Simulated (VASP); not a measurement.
# Electron bands of Cs₂InAgCl₆, by element

Cs₂InAgCl₆, cubic, space group Fm3̄m (No. 225), a = 10.469 Å. An LDA calculation by VASP (3 × 3 × 3 k-points). The size of the dots shows how much of each state lies on each element, as shares of the weight projected on atoms.

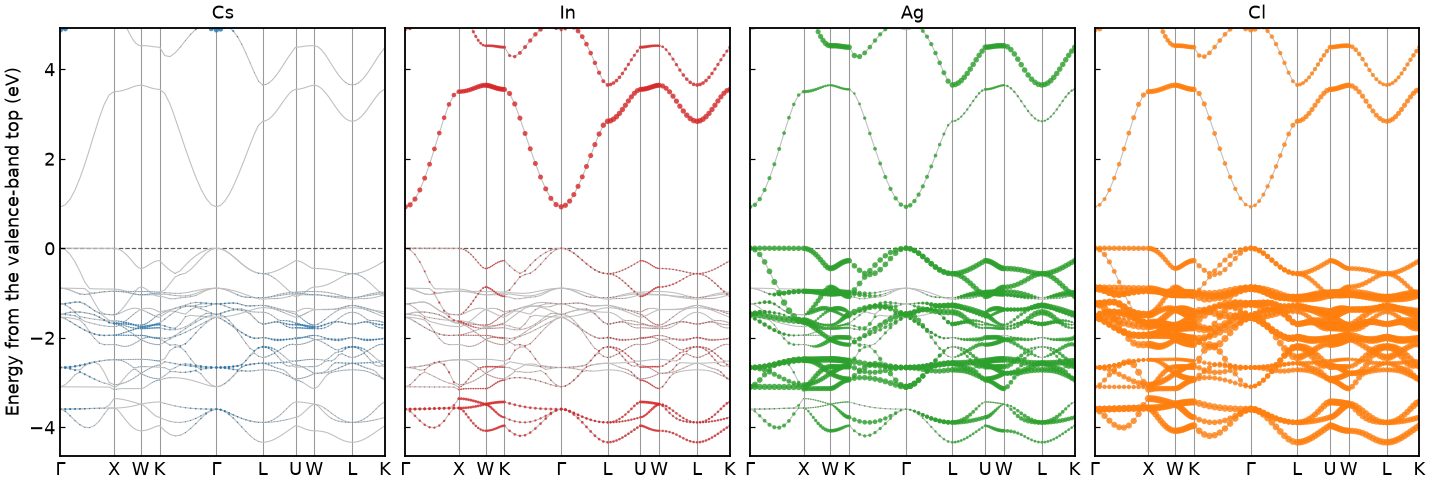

At the valence-band top, at Γ, 48 % of the weight lies on Ag, 48 % on Cl and 3 % on In. At the conduction-band bottom, at Γ, 45 % of the weight lies on In, 33 % on Ag and 22 % on Cl. Both band edges lie at Γ on this path. The smallest gap on the path, 0.92 eV, is a vertical one to within 0.01 eV. Gaps from LDA tend to fall short of measured ones, often by a third or more. The run leaves out spin–orbit coupling, which for In splits and shifts bands noticeably.

Cost of the run (VASP, SCF and bands, LDA, Cs2InAgCl6, 10 atoms, k-mesh 3×3×3, cutoff 400 eV): 69 s of wall time on 8 MPI ranks of AMD EPYC 9R45 (Zen 5), shared host.
